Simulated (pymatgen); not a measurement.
# Al₂FeO₄: X-ray and neutron lines compared

Hercynite (Al₂FeO₄), cubic, space group Fd3̄m (No. 227), a = 8.156 Å. The two patterns below are simulations from the same structure, for Mo Kα radiation (0.7107 Å) and neutrons of 2.41 Å (without magnetic scattering). The axis d doesn’t depend on the wavelength, so lines of the same planes stand at the same place.

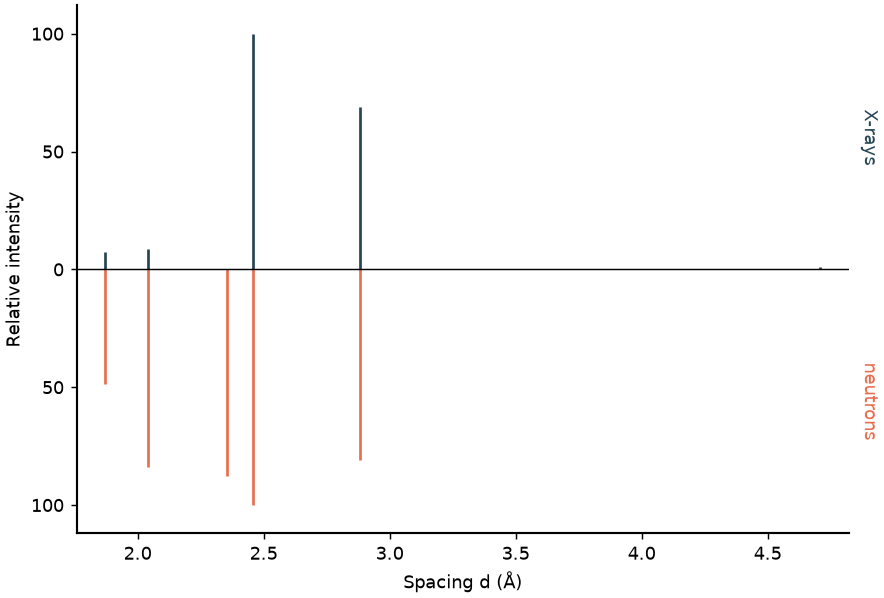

(311), at d = 2.459 Å, is the strongest line with both in the range shown. (400) goes from 9 % with X-rays to 84 % with neutrons. X-rays scatter from electrons, so Fe with 26 of them outweighs O with 8, and the atoms' scattering falls off towards small d. Neutrons scatter from nuclei, without such a fall-off, and with scattering lengths that have nothing to do with the number of electrons: 9.4 fm for Fe, 3.4 fm for Al and 5.8 fm for O. The X-ray pattern was computed with B factors of 1.0 to 1.7 Å², the neutron pattern with the atoms at rest. Both patterns are scaled to their strongest line in the range shown; lines under about 1 % are missing.

Wall times of the underlying runs (pymatgen, Al2FeO4), all on 1 thread of Arm Neoverse V1, shared host:

| run | wall time |
| --- | --- |
| X-ray powder pattern | 1.5 s |
| neutron powder pattern | 1.9 s |
